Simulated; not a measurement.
## CaSe (Fm-3m): refractive index against wavelength

The refractive index of CaSe (Fm-3m) below the direct gap (2.96 eV on the mesh) is read from one computed spectrum, n = √(Re ε).

It takes space group Fm-3m (No. 225, cubic). Conventional cell: a = 5.912 Å, b = 5.912 Å, c = 5.912 Å, α = 90.00°, β = 90.00°, γ = 90.00°. Se on site b is surrounded by 6 Ca at 2.96 Å. Ca on site a has 6 Se at 2.96 Å as nearest neighbours.

Method: PBE, independent particles, k-mesh 8×8×8 with interpolation inside its cells, Gaussian parameter 0.15 eV.

Launch of the response step: `dft run input.yaml --threads 4 --pin off --max-ram 8192MiB --backend cpu --events-out ev --progress --plain --runs-dir out`. The run took 2 s, on 4 threads of AMD EPYC 9R45 (Zen 5), with other jobs on the host.

| wavelength (nm) | photon energy E (eV) | n |
| --- | --- | --- |
| 2000 | 0.620 | 2.4939 |
| 1550 | 0.800 | 2.5043 |
| 1310 | 0.946 | 2.5151 |
| 1064 | 1.165 | 2.5353 |
| 850 | 1.459 | 2.5712 |
| 700 | 1.771 | 2.6235 |
| 633 | 1.959 | ? |

In the single-oscillator model n² − 1 = E₀E_d/(E₀² − E²), so 1/(n² − 1) = E₀/E_d − E²/(E₀E_d) is linear in E².

Working, on the rows shown:

| x = E² (eV²) | y = 1/(n² − 1) |
| --- | --- |
| 0.384302 | 0.191588 |
| 0.639837 | 0.189699 |
| 0.895757 | 0.187768 |
| 1.35784 | 0.184239 |
| 2.12762 | 0.178219 |
| 3.13716 | 0.169988 |

Means: x̄ = 1.4238, ȳ = 0.18358. Σ(x − x̄)(y − ȳ) = -0.04244, Σ(x − x̄)² = 5.409. Slope = -0.04244 / 5.409 = -0.007845; intercept = ȳ − slope · x̄ = 0.19475. Turned back into n, the line misses the rows shown by at most 0.001.

Problem. What does the fit predict for the withheld row, and how well does it do?

Solution. At x = 3.8364 the line gives y = 0.16466, that is 2.6596. The run gave 2.6640, so the extrapolation is off by 0.0044, 3 % of the range in the table.

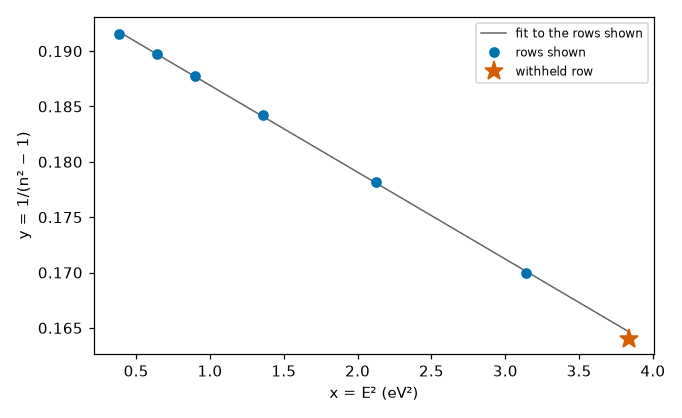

Refitted with all rows, the slope is -0.007972 and the intercept 0.19489. These give E₀ = √(intercept/−slope) = 4.94 eV and E_d = E₀/intercept = 25.4 eV; E₀ is 1.7 times the direct gap. The electronic limit at long wavelengths, without lattice vibrations, is n = √(1 + 1/intercept) = 2.476. The cell comes from an older database entry, whose edges can be off by a per cent or so. Excitons are left out and so are local fields; PBE gaps are as a rule too small. Spin-orbit coupling is left out.
